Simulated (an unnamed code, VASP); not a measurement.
**CaMoO4 in two plane-wave programs**

One calculation is typed for both programs; each brings its own data sets. How far apart do they land? The cell is taken from a series of VASP runs on this material, whose earlier steps may have relaxed, scaled or displaced it; both programs get it as it stands. Valence electrons are named where the data sets of a main pair hold unlike numbers.

Calculated with the unnamed code; plane waves, with VASP 6.6.1 beside it; band structure at PBEsol and single point at PBEsol.

**1. The structure**

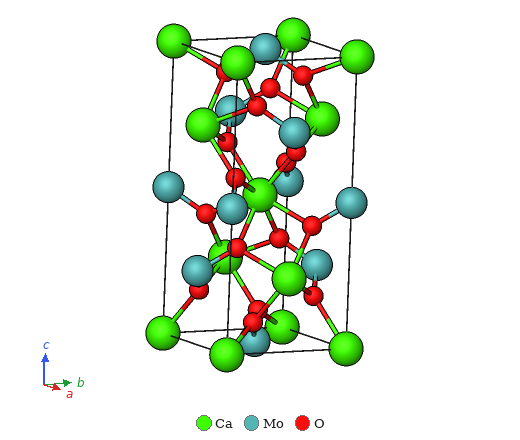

The starting structure, seen slightly off an axis (calcium green, molybdenum teal, oxygen red). This picture shows the conventional cell, with its axes. Some periodic images of atoms are drawn too.

Structure file:

```xyz
12
Lattice="-2.6118 2.6118 5.7142 2.6118 -2.6118 5.7142 2.6118 2.6118 -5.7142" Properties=species:S:1:pos:R:3 pbc="T T T"
Ca    0.0000    2.6118    2.8571
Ca    0.0000    0.0000    0.0000
Mo    2.6118    0.0000    2.8571
Mo    0.0000    0.0000    5.7142
O     3.3971    1.2700    3.8278
O     1.3418    3.3971    0.9707
O     1.8265   -1.2700    3.8278
O     1.2700   -0.7853    6.6849
O     1.8265    1.3418   -0.9707
O     3.8818   -0.7853    1.8865
O     0.7853    1.2700    4.7436
O     1.3418    0.7853    1.8865
```

**2. VASP: band structure, PBEsol**

The same path points are solved in both programs, so levels can be compared one by one.

Lines of VASP's logs that name or quote its potential files are left out.

File INCAR:

```
SYSTEM = CaMoO4
PREC = Accurate
ENCUT = 520
EDIFF = 1E-06
NELM = 100
ISMEAR = 0
SIGMA = 0.02
LREAL = .FALSE.
ALGO = Normal
GGA = PS
NBANDS = 76
LORBIT = 11
LWAVE = .FALSE.
LCHARG = .FALSE.
KPAR = 8
ISIF = 2
```

File POSCAR:

```
CaMoO4
1.0
   -2.6118000000      2.6118000000      5.7142500000
    2.6118000000     -2.6118000000      5.7142500000
    2.6118000000      2.6118000000     -5.7142500000
Ca Mo O
2 2 8
Direct
    0.7500000000      0.2500000000      0.5000000000
    0.0000000000      0.0000000000      0.0000000000
    0.2500000000      0.7500000000      0.5000000000
    0.5000000000      0.5000000000      0.0000000000
    0.5780598441      0.9852755757      0.8934705938
    0.7352755757      0.3418049819      0.9072157316
    0.0918049819      0.6845892503      0.1065294062
    0.4345892503      0.8280598441      0.0927842684
    0.1719401559      0.2647244243      0.6065294062
    0.0147244243      0.9081950181      0.5927842684
    0.6581950181      0.5654107497      0.3934705938
    0.3154107497      0.4219401559      0.4072157316
```

File KPOINTS:

```
Automatic mesh
0
Gamma
8 8 8
0 0 0
```

File KPOINTS_OPT:

```
Line mode
14
Line-mode
Reciprocal
  0.00000000   0.00000000   0.00000000 GAMMA
  0.50000000  -0.50000000   0.00000000 X

  0.50000000  -0.50000000   0.00000000 X
  0.50000000  -0.50000000   0.10445551 Y

  0.50000000  -0.50000000   0.10445551 Y
  0.30222776  -0.30222776   0.30222776 S

  0.30222776  -0.30222776   0.30222776 S
  0.00000000   0.00000000   0.00000000 GAMMA

  0.00000000   0.00000000   0.00000000 GAMMA
  0.50000000   0.50000000  -0.50000000 Z

  0.50000000   0.50000000  -0.50000000 Z
  0.69777224   0.30222776  -0.30222776 S1

  0.69777224   0.30222776  -0.30222776 S1
  0.50000000   0.00000000   0.00000000 N

  0.50000000   0.00000000   0.00000000 N
  0.75000000  -0.25000000  -0.25000000 P

  0.75000000  -0.25000000  -0.25000000 P
  0.89554449   0.10445551  -0.50000000 Y1

  0.89554449   0.10445551  -0.50000000 Y1
  0.50000000   0.50000000  -0.50000000 Z

  0.50000000  -0.50000000   0.00000000 X
  0.75000000  -0.25000000  -0.25000000 P
```

PAW data sets: Ca_sv, Mo_sv and O (PBE family, release 64).

Launch:

```
> mpirun -np 8 vasp_std
```

Numbers of over 12 decimals in the logs are rounded to 6 here.

The program printed:

```text
[banner, memory and clock lines left out]
running    8 mpi-ranks, on    1 nodes
 distrk:  each k-point on    1 cores,    8 groups
 distr:  one band on    1 cores,    1 groups

 POSCAR found type information on POSCAR CaMoO
 POSCAR found :  3 types and      12 ions
|                                                                             |
|           W    W    AA    RRRRR   N    N  II  N    N   GGGG   !!!           |
|           W    W   A  A   R    R  NN   N  II  NN   N  G    G  !!!           |
|           W    W  A    A  R    R  N N  N  II  N N  N  G       !!!           |
|           W WW W  AAAAAA  RRRRR   N  N N  II  N  N N  G  GGG   !            |
|           WW  WW  A    A  R   R   N   NN  II  N   NN  G    G                |
|           W    W  A    A  R    R  N    N  II  N    N   GGGG   !!!           |
|                                                                             |
|     For optimal performance we recommend to set                             |
|       NCORE = 2 up to number-of-cores-per-socket                            |
|     NCORE specifies how many cores store one orbital (NPAR=cpu/NCORE).      |
|     This setting can greatly improve the performance of VASP for DFT.       |
|     The default, NCORE=1 might be grossly inefficient on modern             |
|     multi-core architectures or massively parallel machines. Do your        |
|     Unfortunately you need to use the default for GW and RPA                |
|     calculations (for HF NCORE is supported but not extensively tested      |
|     yet).                                                                   |
|                                                                             |

|                                                                             |
|               ----> ADVICE to this user running VASP <----                  |
|                                                                             |
|     You enforced a specific xc type in the INCAR file but a different       |
|     [... a line on the potential file left out ...]
|     I HOPE YOU KNOW WHAT YOU ARE DOING!                                     |
|                                                                             |

 LDA part: xc-table for (Slater+PW92), standard interpolation
 POSCAR, INCAR and KPOINTS ok, starting setup
 FFT: planning ... GRIDC
 FFT: planning ... GRID_SOFT
 FFT: planning ... GRID
 WAVECAR not read
 entering main loop
       N       E                     dE             d eps       ncg     rms          rms(c)
DAV:   1     0.977250521285E+03    0.97725E+03   -0.52231E+04 11864   0.128E+03
DAV:   2    -0.507169112889E+02   -0.10280E+04   -0.96831E+03 13108   0.389E+02
DAV:   3    -0.120371410657E+03   -0.69654E+02   -0.68794E+02 14580   0.106E+02
DAV:   4    -0.122151393759E+03   -0.17800E+01   -0.17669E+01 17648   0.136E+01
DAV:   5    -0.122188448180E+03   -0.37054E-01   -0.37040E-01 14800   0.186E+00    0.884E+01
DAV:   6    -0.103532997435E+03    0.18655E+02   -0.71321E+01 12352   0.439E+01    0.156E+01
DAV:   7    -0.101394323244E+03    0.21387E+01   -0.19508E+01 12308   0.230E+01    0.225E+01
DAV:   8    -0.100464032721E+03    0.93029E+00   -0.17526E+00 13104   0.758E+00    0.301E+00
DAV:   9    -0.100466392063E+03   -0.23593E-02   -0.79480E-02 13316   0.133E+00    0.112E+00
DAV:  10    -0.100460176266E+03    0.62158E-02   -0.24420E-02 13664   0.990E-01    0.531E-01
DAV:  11    -0.100459660139E+03    0.51613E-03   -0.51056E-03 14284   0.333E-01    0.123E-01
DAV:  12    -0.100459851171E+03   -0.19103E-03   -0.56089E-04 14084   0.119E-01    0.571E-02
DAV:  13    -0.100459843475E+03    0.76955E-05   -0.12961E-04 13820   0.512E-02    0.391E-02
DAV:  14    -0.100459840921E+03    0.25545E-05   -0.89792E-06 13804   0.154E-02    0.170E-02
DAV:  15    -0.100459841709E+03   -0.78808E-06   -0.43912E-06 10604   0.925E-03
   1 F= -.10045984E+03 E0= -.10045984E+03  d E =-.253850E-44
 Start KPOINTS_OPT (optional k-point list driver)
k-point batch [1-78\154]
       N       E                     dE             ncg
DAV:   1    -0.884199167749E+04   -0.13579E+06    11888
DAV:   2    -0.866535299490E+05   -0.77812E+05    13032
DAV:   3    -0.917469938517E+05   -0.50935E+04    14820
DAV:   4    -0.918906257782E+05   -0.14363E+03    18320
DAV:   5    -0.918931495251E+05   -0.25237E+01    14436
DAV:   6    -0.918932042113E+05   -0.54686E-01    16700
DAV:   7    -0.918932051228E+05   -0.91152E-03    14460
DAV:   8    -0.918932051363E+05   -0.13462E-04    12304
DAV:   9    -0.918932051370E+05   -0.71278E-06     8412
k-point batch [79-154\154]
       N       E                     dE             ncg
DAV:   1    -0.514811324617E+04   -0.18482E+06    11568
DAV:   2    -0.810946961384E+05   -0.75947E+05    12736
DAV:   3    -0.860468436481E+05   -0.49521E+04    14476
DAV:   4    -0.861826569861E+05   -0.13581E+03    17064
DAV:   5    -0.861847783809E+05   -0.21214E+01    14188
DAV:   6    -0.861848243403E+05   -0.45959E-01    15848
DAV:   7    -0.861848250190E+05   -0.67879E-03    14172
DAV:   8    -0.861848250293E+05   -0.10270E-04    11668
DAV:   9    -0.861848250299E+05   -0.58726E-06     8052
```

Parts of OUTCAR (step 2):

```text
ion  position               nearest neighbor table
   1  0.750  0.250  0.500-   6 2.44   8 2.44  11 2.44   9 2.44   5 2.47  10 2.47  12 2.47   7 2.47

  LATTYP: Found a body centered tetragonal cell.
 ALAT       =     5.2236000000
 C/A-ratio  =     2.1878589479

 Subroutine GETGRP returns: Found  8 space group operations
 (whereof  4 operations were pure point group operations)

The static configuration has the point symmetry S_4 .
 The point group associated with its full space group is C_4h.

 Found     78 irreducible k-points:

   k-points           NKPTS =     78   k-points in BZ     NKDIM =     78   number of bands    NBANDS=     76

   dimension x,y,z NGX =    54 NGY =   54 NGZ =   54
   dimension x,y,z NGXF=   108 NGYF=  108 NGZF=  108

   ENCUT  =  520.0 eV  38.22 Ry    6.18 a.u.  12.65 12.65 12.65*2*pi/ulx,y,z

   NELECT =      96.0000    total number of electrons

 k-points in reciprocal lattice and weights: Automatic mesh
   0.00000000  0.00000000  0.00000000       0.002
   0.12500000  0.00000000 -0.00000000       0.016
   0.25000000  0.00000000 -0.00000000       0.016
   0.37500000  0.00000000  0.00000000       0.016
   0.50000000  0.00000000 -0.00000000       0.008
   0.12500000  0.12500000 -0.00000000       0.016
   0.25000000  0.12500000  0.00000000       0.016
  -0.25000000 -0.12500000  0.37500000       0.016
   0.37500000  0.12500000 -0.00000000       0.016
[...]
-0.37500000 -0.37500000  0.37500000       0.004
   0.50000000  0.50000000  0.50000000       0.002

 average (electrostatic) potential at core
       1 -43.8313       2 -43.8313       3 -78.9807       4 -78.9807       5 -71.1375
       6 -71.1375       7 -71.1375       8 -71.1375       9 -71.1375      10 -71.1375
      11 -71.1375      12 -71.1375

 E-fermi :   2.5729

 k-point     1 :       0.0000    0.0000    0.0000
  band No.  band energies     occupation
    ...
     44       1.2254      2.00000
     45       1.6897      2.00000
     46       2.0428      2.00000
     47       2.3804      2.00000
     48       2.3804      2.00000
     49       5.7447      0.00000
     50       6.1597      0.00000
     51       6.4790      0.00000
     52       6.5285      0.00000
     53       7.9026      0.00000
    ...

 k-point     2 :       0.1250    0.0000   -0.0000
  band No.  band energies     occupation
    ...
     44       1.3674      2.00000
     45       1.6432      2.00000
     46       2.0566      2.00000
     47       2.3229      2.00000
     48       2.3299      2.00000
     49       5.7886      0.00000
     50       6.1786      0.00000
     51       6.4875      0.00000
     52       6.5089      0.00000
     53       7.8917      0.00000
    ...

 k-point     3 :       0.2500    0.0000   -0.0000
  band No.  band energies     occupation
    ...
     44       1.5316      2.00000
     45       1.6473      2.00000
     46       2.0261      2.00000
     47       2.1917      2.00000
     48       2.2219      2.00000
     49       5.9052      0.00000
     50       6.2359      0.00000
     51       6.3987      0.00000
     52       6.5488      0.00000
     53       7.8416      0.00000
    ...

  Total       -0.9912597     -0.9912597     -1.5117435      0.0000000      0.0000000      0.0000000
  in kB      -10.1858901    -10.1858901    -15.5342261      0.0000001      0.0000000      0.0000000
  external PRESSURE =     -11.9686688 kB  Pullay stress =       0.0000000 kB

  energy-cutoff  :      520.00
  volume of cell :      155.92
      direct lattice vectors                 reciprocal lattice vectors
    -2.611800000  2.611800000  5.714250000     0.000000000  0.191438854  0.087500547
     2.611800000 -2.611800000  5.714250000     0.191438854  0.000000000  0.087500547
     2.611800000  2.611800000 -5.714250000     0.191438854  0.191438854  0.000000000

 POSITION                                       TOTAL-FORCE (eV/Angst)
 -----------------------------------------------------------------------------------
      0.00000      2.61180      2.85712         0.000000     -0.000000      0.000000
      0.00000      0.00000      0.00000         0.000000     -0.000000      0.000000
      2.61180      0.00000      2.85712         0.000000     -0.000000     -0.000000
      0.00000      0.00000      5.71425         0.000000     -0.000000      0.000000
      3.39713      1.27000      3.82778         0.000511     -0.000728     -0.001798
      1.34180      3.39713      0.97065         0.000728      0.000511     -0.001798
      1.82647     -1.27000      3.82778        -0.000511      0.000728     -0.001798
      1.27000     -0.78533      6.68490        -0.000728     -0.000511     -0.001798
      1.82647      1.34180     -0.97065        -0.000511      0.000728      0.001798
      3.88180     -0.78533      1.88647        -0.000728     -0.000511      0.001798
      0.78533      1.27000      4.74360         0.000511     -0.000728      0.001798
      1.34180      0.78533      1.88647         0.000728      0.000511      0.001798
 -----------------------------------------------------------------------------------
    total drift:                                0.000000     -0.000000      0.000000

  FREE ENERGIE OF THE ION-ELECTRON SYSTEM (eV)
  ---------------------------------------------------
  free  energy   TOTEN  =      -100.4598417091 eV

  energy  without entropy=     -100.4598417091  energy(sigma->0) =     -100.45984171

 total charge
# of ion       s       p       d       tot
------------------------------------------
    1        2.021   5.860   0.218   8.100
    2        2.021   5.860   0.218   8.100
    3        2.460   6.358   4.021  12.839
    4        2.460   6.358   4.021  12.839
    5        1.577   3.442   0.000   5.019
    6        1.577   3.442   0.000   5.019
    7        1.577   3.442   0.000   5.019
    8        1.577   3.442   0.000   5.019
    9        1.577   3.442   0.000   5.019
   10        1.577   3.442   0.000   5.019
   11        1.577   3.442   0.000   5.019
   12        1.577   3.442   0.000   5.019
--------------------------------------------------
tot         21.577  51.975   8.478  82.031

[... 3 further parts left out ...]
```

This run has no spin polarisation, so a moment on Mo, if there is one, isn't seen. LASPH is off, so gradient terms of the non-spherical density inside the spheres are left out; for open d or f shells this can shift gaps and moments.

(Continued in part 2 of 3.)

[Lines on the potential files, build, host, timing and source positions are cut from VASP's logs without a mark.]

[Logs are printed without paths, hosts, clocks, repeated set-up lines and the standing remarks that a program may print on its own settings, such as how far it seeks lower states.]

[Hosts, paths, dates, database ids (printed as entryN), source tags and the programs' standing remarks are cut or masked in the printed files.]
